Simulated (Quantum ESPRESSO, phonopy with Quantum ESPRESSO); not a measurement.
# Grüneisen parameters and expansion of AlAs (F-43m), part 7 of 8

Which modes of AlAs drive its thermal expansion?

Experimental results on record:
- heat capacity C_P per formula unit 45.8 J/mol/K and bulk modulus 77 GPa near room temperature (given in “High-Throughput Prediction of Finite-Temperature Properties using the Quasi-Harmonic Approximation”, 2016, arXiv:1603.06924)

Quantum ESPRESSO 7.5; DFT LDA, scalar-relativistic, plane waves, PseudoDojo norm-conserving pseudopotentials.

So far. Step 17 (Ground state at this cell, V/V0 1.03): The run ends at a pressure of -2.16 GPa. Step 18 (Zone-centre response): The Born charges sum to zero within 0.088 e; the rest is removed before use. Acoustic frequencies in this log differ from zero by the error of the sum rule, which ph.x does not impose.

**19. A displaced supercell**

One atom (for the harmonic constants) or a pair of atoms (for the cubic ones) is moved by a few hundredths of an ångström; the forces on all atoms give a column of force constants. The threshold is tight because the forces are small.

System of this step: AlAs. Symmetry: Cm, No. 8, monoclinic system. The conventional cell has a = 13.909 Å, b = 8.030 Å, c = 8.030 Å, α = 90.00°, β = 125.26°, γ = 90.00°. Nearest to Al lie 4 As at 2.44 to 2.48 Å. Al has 4 As at 2.46 Å nearest. Nearest to Al lie 4 As at 2.46 Å. Al has 4 As at 2.46 Å nearest. Farther neighbours are not listed.

disp-00001.in reads:

```
&control
   calculation = 'scf'
   prefix = 'x'
   outdir = './tmp'
   pseudo_dir = './pseudo'
   tprnfor = .true.
   disk_io = 'none'
/
&system
   ibrav = 0
   nat = 16
   ntyp = 2
   ecutwfc = 80.0
   occupations = 'fixed'
   nbnd = 74
/
&electrons
   conv_thr = 1.0d-11
   mixing_beta = 0.7
   electron_maxstep = 100
/
ATOMIC_SPECIES
 Al     26.9815  Al.upf
 As     74.9216  As.upf
CELL_PARAMETERS angstrom
     0.000000000    5.678329652    5.678329652
     5.678329652    0.000000000    5.678329652
     5.678329652    5.678329652    0.000000000
ATOMIC_POSITIONS crystal
 Al     0.002490545   0.000000000   0.000000000
 Al     0.500000000   0.000000000   0.000000000
 Al     0.000000000   0.500000000   0.000000000
 Al     0.500000000   0.500000000   0.000000000
 Al     0.000000000   0.000000000   0.500000000
 Al     0.500000000   0.000000000   0.500000000
 Al     0.000000000   0.500000000   0.500000000
 Al     0.500000000   0.500000000   0.500000000
 As     0.125000000   0.125000000   0.125000000
 As     0.625000000   0.125000000   0.125000000
 As     0.125000000   0.625000000   0.125000000
 As     0.625000000   0.625000000   0.125000000
 As     0.125000000   0.125000000   0.625000000
 As     0.625000000   0.125000000   0.625000000
 As     0.125000000   0.625000000   0.625000000
 As     0.625000000   0.625000000   0.625000000
K_POINTS automatic
 3 3 3 0 0 0
```

Launch:

```bash
$ OMP_NUM_THREADS=1 mpirun -n 4 pw.x -nk 4 -in disp-00001.in > disp-00001.out
```

The program printed:

```text
[banner, memory and clock lines left out]
Program PWSCF v.7.5

     Message from routine setup:
     using ibrav=0 with symmetry is DISCOURAGED, use correct ibrav instead

     G-vector sticks info

     bravais-lattice index     =            0
     lattice parameter (alat)  =      15.1752  a.u.
     unit-cell volume          =    2471.0891 (a.u.)^3
     number of atoms/cell      =           16
     number of atomic types    =            2
     number of electrons       =       144.00
[...]
atom    1 type  1   force =    -0.00018650   -0.00532882   -0.00532882
     atom    2 type  1   force =     0.00000522    0.00074514    0.00074514
     atom    3 type  1   force =     0.00036838   -0.00054424    0.00037804
[...]
atom   15 type  2   force =    -0.00006031    0.00000711    0.00000711
     atom   16 type  2   force =     0.00005847    0.00000620    0.00000620

     Total force =     0.009208     Total SCF correction =     0.000006
     Message from routine punch:
     Nothing written, as per user request (disk_io='none')
[key lines of the parts left out:]
!    total energy              =   -1733.94316386 Ry
convergence has been achieved in  14 iterations
```

It took 5.9 min on 4 MPI ranks of Arm Neoverse V1, shared host; 24 min of CPU time.

**20. Phonons, V/V0 1.03**

This step: DFT LDA, scalar-relativistic, plane waves, PseudoDojo norm-conserving pseudopotentials (phonopy with Quantum ESPRESSO 4.10.0 / 7.5).

Run time: 5.9 min. Hardware: 8 threads.

No mode is imaginary beyond numerical noise along the path. The highest zone-centre mode (no LO–TO term) moved by -3.4 % for a volume change of +3.0 %.

The time given is that of the 2 pw.x runs on displaced cells behind this step.

**21. Ground state at this cell, V/V0 0.97**

A tight ground state at this cell gives the energy of this member; its pressure is the stress at this cutoff, which can carry an offset from the finite basis.

This step: DFT LDA, scalar-relativistic, plane waves, PseudoDojo norm-conserving pseudopotentials (Quantum ESPRESSO 7.5).

System of this step: AlAs. It takes space group F-43m (No. 216, cubic). The conventional cell has a = 5.566 Å, b = 5.566 Å, c = 5.566 Å, α = 90.00°, β = 90.00°, γ = 90.00°. Nearest to Al lie 4 As at 2.41 Å. Nearest to As lie 4 Al at 2.41 Å. Farther neighbours are not listed.

scf.in reads:

```
&control
   calculation = 'scf'
   prefix = 'x'
   outdir = './tmp'
   pseudo_dir = './pseudo'
   tprnfor = .true.
   tstress = .true.
/
&system
   ibrav = 0
   nat = 2
   ntyp = 2
   ecutwfc = 80.0
   occupations = 'fixed'
   nbnd = 11
/
&electrons
   conv_thr = 1.0d-12
   mixing_beta = 0.7
   electron_maxstep = 100
/
ATOMIC_SPECIES
 Al     26.9815  Al.upf
 As     74.9216  As.upf
CELL_PARAMETERS angstrom
     0.000000000    2.782928889    2.782928889
     2.782928889    0.000000000    2.782928889
     2.782928889    2.782928889    0.000000000
ATOMIC_POSITIONS crystal
 Al     0.000000000   0.000000000   0.000000000
 As     0.250000000   0.250000000   0.250000000
K_POINTS automatic
 8 8 8 0 0 0
```

Launch:

```bash
$ OMP_NUM_THREADS=1 mpirun -n 8 pw.x -nk 8 -in scf.in > scf.out
```

The program printed:

```text
[banner, memory and clock lines left out]
Program PWSCF v.7.5

     Message from routine setup:
     using ibrav=0 with symmetry is DISCOURAGED, use correct ibrav instead

     G-vector sticks info

     bravais-lattice index     =            0
     lattice parameter (alat)  =       7.4373  a.u.
     unit-cell volume          =     290.8928 (a.u.)^3
     number of atoms/cell      =            2
     number of atomic types    =            2
     number of electrons       =        18.00
[...]
atom    2 type  2   force =     0.00000000   -0.00000000    0.00000000

     Total force =     0.000000     Total SCF correction =     0.000000

     Computing stress (Cartesian axis) and pressure

          total   stress  (Ry/bohr**3)                   (kbar)     P=       23.88
   0.00016237  -0.00000000   0.00000000           23.88       -0.00        0.00
   0.00000000   0.00016237  -0.00000000            0.00       23.88       -0.00
  -0.00000000   0.00000000   0.00016237           -0.00        0.00       23.88

     XML data file, charge density, pseudopotentials, collected wavefunctions
[key lines of the parts left out:]
!    total energy              =    -216.74358799 Ry
convergence has been achieved in  11 iterations
```

Elapsed: 5.3 s, on 8 MPI ranks.

The run ends at a pressure of 2.39 GPa.

**22. Born charges and dielectric tensor**

In a polar crystal the Born charges and ε∞ give the long-range dipole term that a finite supercell misses. They are those of this k-mesh and were not tested on a denser one; where the gap is small they converge slowly, and the LO modes with them.

ph.in reads:

```
phonons
&inputph
   prefix = 'x'
   outdir = './tmp'
   fildyn = 'x.dyn'
   tr2_ph = 1.0d-18
   epsil = .true.
/
0.000000000 0.000000000 0.000000000
```

scf.in is that of step 21.

Launch:

```bash
$ OMP_NUM_THREADS=1 mpirun -n 8 ph.x -nk 8 -in ph.in > ph.out
```

The program printed:

```text
[banner, memory and clock lines left out]
Program PHONON v.7.5

     ./tmp/x.save/

     IMPORTANT: XC functional enforced from input :
     Exchange-correlation= PW
                           (   1   4   0   0   0   0   0)
     Any further DFT definition will be discarded
     Please, verify this is what you really want

     G-vector sticks info

     Reading collected, re-writing distributed wavefunctions in ./tmp/

     Number and degeneracy of irreps per q-point
       N         xq(1)         xq(2)         xq(3)   N irreps
[...]
freq (    1) =       0.107452 [THz] =       3.584220 [cm-1]
     freq (    2) =       0.107452 [THz] =       3.584220 [cm-1]
     freq (    3) =       0.107452 [THz] =       3.584220 [cm-1]
     freq (    4) =      11.155305 [THz] =     372.100917 [cm-1]
     freq (    5) =      11.155305 [THz] =     372.100917 [cm-1]
     freq (    6) =      11.155305 [THz] =     372.100917 [cm-1]
 **************************************************************************

     Mode symmetry, T_d (-43m)  point group:

     freq (   1-   3) =          3.6  [cm-1]   --> T_2  G_15 P_4   I+R
     freq (   4-   6) =        372.1  [cm-1]   --> T_2  G_15 P_4   I+R
```

Wall time 92 s (8 MPI ranks).

ε∞:

```
9.73 0.00 0.00
0.00 9.73 0.00
0.00 0.00 9.73
```

The Born charges sum to zero within 0.082 e; the rest is removed before use. Acoustic frequencies in this log differ from zero by the error of the sum rule, which ph.x does not impose.

**23. A displaced supercell**

One atom (for the harmonic constants) or a pair of atoms (for the cubic ones) is moved by a few hundredths of an ångström; the forces on all atoms give a column of force constants. The threshold is tight because the forces are small.

System of this step: AlAs. Symmetry: Cm, No. 8, monoclinic system. The conventional cell has a = 13.634 Å, b = 7.871 Å, c = 7.871 Å, α = 90.00°, β = 125.26°, γ = 90.00°. Nearest to Al lie 4 As at 2.39 to 2.43 Å. Nearest to Al lie 4 As at 2.41 Å. Al has 4 As at 2.41 Å nearest. Nearest to Al lie 4 As at 2.41 Å. Farther neighbours are not listed.

Edit disp-00001.in of step 19 so:

```diff
@@ -25,7 +25,7 @@
 CELL_PARAMETERS angstrom
-     0.000000000    5.678329652    5.678329652
-     5.678329652    0.000000000    5.678329652
-     5.678329652    5.678329652    0.000000000
+     0.000000000    5.565857778    5.565857778
+     5.565857778    0.000000000    5.565857778
+     5.565857778    5.565857778    0.000000000
 ATOMIC_POSITIONS crystal
- Al     0.002490545   0.000000000   0.000000000
+ Al     0.002540873   0.000000000   0.000000000
  Al     0.500000000   0.000000000   0.000000000
```

Launch:

```bash
$ OMP_NUM_THREADS=1 mpirun -n 4 pw.x -nk 4 -in disp-00001.in > disp-00001.out
```

The program printed:

```text
[banner, memory and clock lines left out]
Program PWSCF v.7.5

     Message from routine setup:
     using ibrav=0 with symmetry is DISCOURAGED, use correct ibrav instead

     G-vector sticks info

     bravais-lattice index     =            0
     lattice parameter (alat)  =      14.8746  a.u.
     unit-cell volume          =    2327.1421 (a.u.)^3
     number of atoms/cell      =           16
     number of atomic types    =            2
     number of electrons       =       144.00
[...]
atom    1 type  1   force =    -0.00022439   -0.00615344   -0.00615344
     atom    2 type  1   force =     0.00000503    0.00079905    0.00079905
     atom    3 type  1   force =     0.00039323   -0.00054928    0.00040704
[...]
atom   15 type  2   force =    -0.00005960    0.00000585    0.00000585
     atom   16 type  2   force =     0.00006055    0.00000622    0.00000622

     Total force =     0.010765     Total SCF correction =     0.000012
     Message from routine punch:
     Nothing written, as per user request (disk_io='none')
[key lines of the parts left out:]
!    total energy              =   -1733.94167602 Ry
convergence has been achieved in  14 iterations
```

It took 5.2 min on 4 MPI ranks.

**24. Lattice dynamics at this volume, V/V0 0.97**

This step: DFT LDA, scalar-relativistic, plane waves, PseudoDojo norm-conserving pseudopotentials (phonopy with Quantum ESPRESSO 4.10.0 / 7.5).

Run time: 5.2 min. Hardware: 8 threads.

No mode is imaginary beyond numerical noise along the path. The highest zone-centre mode (no LO–TO term) moved by +3.6 % for a volume change of -3.0 %.

The time given is that of the 2 pw.x runs on displaced cells behind this step.

**25. Ground state at this cell, V/V0 1.05**

A tight ground state at this cell gives the energy of this member; its pressure is the stress at this cutoff, which can carry an offset from the finite basis.

This step: DFT LDA, scalar-relativistic, plane waves, PseudoDojo norm-conserving pseudopotentials (Quantum ESPRESSO 7.5).

System of this step: AlAs. Symmetry: F-43m, No. 216, cubic system. The conventional cell has a = 5.715 Å, b = 5.715 Å, c = 5.715 Å, α = 90.00°, β = 90.00°, γ = 90.00°. Nearest to Al lie 4 As at 2.47 Å. Nearest to As lie 4 Al at 2.47 Å. Farther neighbours are not listed.

Edit scf.in of step 22 so:

```diff
@@ -25,5 +25,5 @@
 CELL_PARAMETERS angstrom
-     0.000000000    2.782928889    2.782928889
-     2.782928889    0.000000000    2.782928889
-     2.782928889    2.782928889    0.000000000
+     0.000000000    2.857423622    2.857423622
+     2.857423622    0.000000000    2.857423622
+     2.857423622    2.857423622    0.000000000
 ATOMIC_POSITIONS crystal
```

Launch:

```bash
$ OMP_NUM_THREADS=1 mpirun -n 8 pw.x -nk 8 -in scf.in > scf.out
```

The program printed:

```text
[banner, memory and clock lines left out]
Program PWSCF v.7.5

     Message from routine setup:
     using ibrav=0 with symmetry is DISCOURAGED, use correct ibrav instead

     G-vector sticks info

     bravais-lattice index     =            0
     lattice parameter (alat)  =       7.6364  a.u.
     unit-cell volume          =     314.8839 (a.u.)^3
     number of atoms/cell      =            2
     number of atomic types    =            2
     number of electrons       =        18.00
[...]
atom    2 type  2   force =    -0.00000000    0.00000000    0.00000000

     Total force =     0.000000     Total SCF correction =     0.000000

     Computing stress (Cartesian axis) and pressure

          total   stress  (Ry/bohr**3)                   (kbar)     P=      -33.83
  -0.00022994   0.00000000   0.00000000          -33.83        0.00        0.00
   0.00000000  -0.00022994   0.00000000            0.00      -33.83        0.00
  -0.00000000   0.00000000  -0.00022994           -0.00        0.00      -33.83

     XML data file, charge density, pseudopotentials, collected wavefunctions
[key lines of the parts left out:]
!    total energy              =    -216.74266741 Ry
convergence has been achieved in  10 iterations
```

It took 4.8 s on 8 MPI ranks; 38 s of CPU time.

The run ends at a pressure of -3.38 GPa.

**26. Zone-centre response**

In a polar crystal the Born charges and ε∞ give the long-range dipole term that a finite supercell misses. They are those of this k-mesh and were not tested on a denser one; where the gap is small they converge slowly, and the LO modes with them.

ph.in is that of step 22.

scf.in is that of step 25.

Launch:

```bash
$ OMP_NUM_THREADS=1 mpirun -n 8 ph.x -nk 8 -in ph.in > ph.out
```

The program printed:

```text
[banner, memory and clock lines left out]
Program PHONON v.7.5

     ./tmp/x.save/

     IMPORTANT: XC functional enforced from input :
     Exchange-correlation= PW
                           (   1   4   0   0   0   0   0)
     Any further DFT definition will be discarded
     Please, verify this is what you really want

     G-vector sticks info

     Reading collected, re-writing distributed wavefunctions in ./tmp/

     Number and degeneracy of irreps per q-point
       N         xq(1)         xq(2)         xq(3)   N irreps
[...]
freq (    1) =       0.082202 [THz] =       2.741951 [cm-1]
     freq (    2) =       0.082202 [THz] =       2.741951 [cm-1]
     freq (    3) =       0.082202 [THz] =       2.741951 [cm-1]
     freq (    4) =      10.178286 [THz] =     339.511067 [cm-1]
     freq (    5) =      10.178286 [THz] =     339.511067 [cm-1]
     freq (    6) =      10.178286 [THz] =     339.511067 [cm-1]
 **************************************************************************

     Mode symmetry, T_d (-43m)  point group:

     freq (   1-   3) =          2.7  [cm-1]   --> T_2  G_15 P_4   I+R
     freq (   4-   6) =        339.5  [cm-1]   --> T_2  G_15 P_4   I+R
```

Run time: 1.7 min. Hardware: 8 MPI ranks.

The Born charges sum to zero within 0.091 e; the rest is removed before use. Acoustic frequencies in this log differ from zero by the error of the sum rule, which ph.x does not impose.

**27. Forces on a displaced cell**

One atom (for the harmonic constants) or a pair of atoms (for the cubic ones) is moved by a few hundredths of an ångström; the forces on all atoms give a column of force constants. The threshold is tight because the forces are small.

System of this step: AlAs. It takes space group Cm (No. 8, monoclinic). The conventional cell has a = 13.998 Å, b = 8.082 Å, c = 8.082 Å, α = 90.00°, β = 125.26°, γ = 90.00°. Nearest to Al lie 4 As at 2.46 to 2.49 Å. Nearest to Al lie 4 As at 2.47 Å. Al has 4 As at 2.47 Å nearest. Al has 4 As at 2.47 Å nearest. Farther neighbours are not listed.

Edit disp-00001.in of step 23 so:

```diff
@@ -25,7 +25,7 @@
 CELL_PARAMETERS angstrom
-     0.000000000    5.565857778    5.565857778
-     5.565857778    0.000000000    5.565857778
-     5.565857778    5.565857778    0.000000000
+     0.000000000    5.714847245    5.714847245
+     5.714847245    0.000000000    5.714847245
+     5.714847245    5.714847245    0.000000000
 ATOMIC_POSITIONS crystal
- Al     0.002540873   0.000000000   0.000000000
+ Al     0.002474631   0.000000000   0.000000000
  Al     0.500000000   0.000000000   0.000000000
```

Launch:

```bash
$ OMP_NUM_THREADS=1 mpirun -n 4 pw.x -nk 4 -in disp-00001.in > disp-00001.out
```

The program printed:

```text
[banner, memory and clock lines left out]
Program PWSCF v.7.5

     Message from routine setup:
     using ibrav=0 with symmetry is DISCOURAGED, use correct ibrav instead

     G-vector sticks info

     bravais-lattice index     =            0
     lattice parameter (alat)  =      15.2728  a.u.
     unit-cell volume          =    2519.0714 (a.u.)^3
     number of atoms/cell      =           16
     number of atomic types    =            2
     number of electrons       =       144.00
[...]
atom    1 type  1   force =    -0.00017570   -0.00508453   -0.00508453
     atom    2 type  1   force =     0.00000511    0.00072802    0.00072802
     atom    3 type  1   force =     0.00036046   -0.00054231    0.00036867
[...]
atom   15 type  2   force =    -0.00006144    0.00000856    0.00000856
     atom   16 type  2   force =     0.00005994    0.00000600    0.00000600

     Total force =     0.008755     Total SCF correction =     0.000021
     Message from routine punch:
     Nothing written, as per user request (disk_io='none')
[key lines of the parts left out:]
!    total energy              =   -1733.93456264 Ry
convergence has been achieved in  13 iterations
```

The job ended after 5.4 min (4 MPI ranks; 22 min of CPU time).

**28. Lattice dynamics at this volume, V/V0 1.05**

This step: DFT LDA, scalar-relativistic, plane waves, PseudoDojo norm-conserving pseudopotentials (phonopy with Quantum ESPRESSO 4.10.0 / 7.5).

The job ended after 5.5 min (8 threads; 43 min of CPU time).

Phonopy, LO-TO term from ph.x's tensors. Phonon branches along the path, in cm⁻¹:

| point | branch 1 | branch 2 | branch 3 | branch 4 | branch 5 | branch 6 |
| --- | --- | --- | --- | --- | --- | --- |
| Γ | 0 | 0 | 0 | 340 | 340 | 374 |
| X | 102 | 102 | 201 | 306 | 306 | 372 |
| U | 95 | 142 | 192 | 313 | 314 | 355 |
| jump to K | 95 | 142 | 192 | 313 | 314 | 355 |
| Γ | 0 | 0 | 0 | 340 | 340 | 374 |
| L | 75 | 75 | 201 | 326 | 326 | 349 |
| W | 120 | 134 | 190 | 308 | 324 | 346 |
| X | 102 | 102 | 201 | 306 | 306 | 372 |

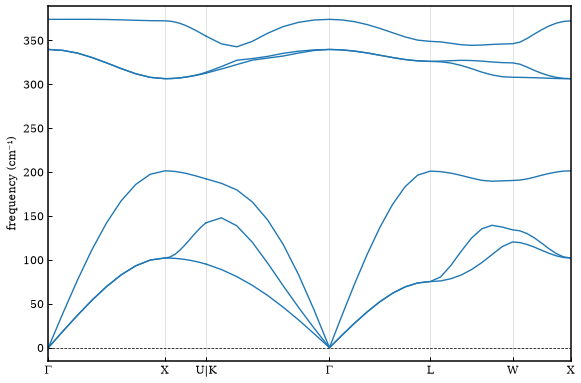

Phonon branches along the path.

No mode is imaginary beyond numerical noise along the path. The highest zone-centre mode (no LO–TO term) moved by -5.5 % for a volume change of +5.0 %.

The time given is that of the 2 pw.x runs on displaced cells behind this step.

(Part 7 of 8 ends here.)

[Logs are printed without paths, hosts, clocks, repeated set-up lines and the standing remarks that a program may print on its own settings, such as how far it seeks lower states.]

[Hosts, paths, dates, database ids (printed as entryN), source tags and the programs' standing remarks are cut or masked in the printed files.]

[A step with changed settings may run another functional than the one named; its input shows which.]

[Of the runs on displaced cells, only some may be shown.]
